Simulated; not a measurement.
# Electron bands of TiCl₂

A single layer of TiCl₂ with a hexagonal cell, 3.2 Å from its lowest to its highest nuclei; a = 3.290 Å in the plane. The plot shows bands computed with PBE (a plane-wave cutoff of 420 eV and 9 × 9 × 1 k-points). Zero is the Fermi level.

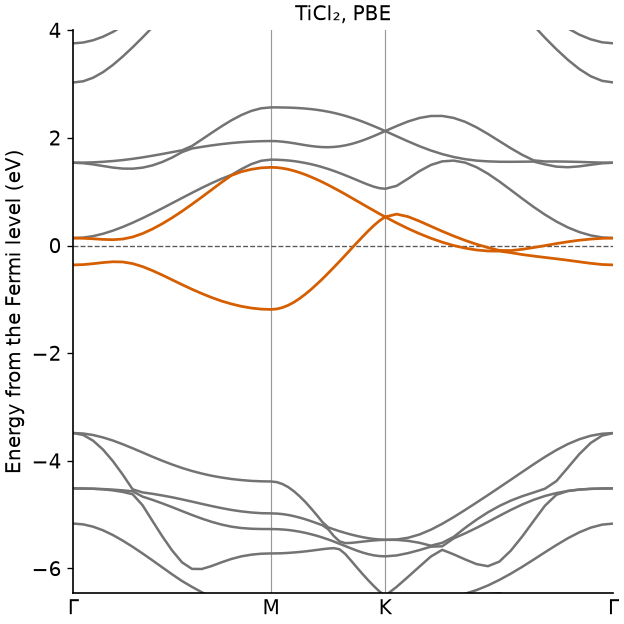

There is no gap: two bands pass through the Fermi level on the path. The lowest of them runs from −1.19 eV at M to 0.53 eV at K. Another, higher up, runs from −0.09 eV between Γ and K (about 45 % of the way from Γ) to 1.45 eV at M.

Run time: 1.5 s on 4 threads of Intel Xeon Platinum 8488C (Sapphire Rapids), shared host (SCF and bands, PBE, TiCl2, 3 atoms, k-mesh 9×9×1, cutoff 420 eV).
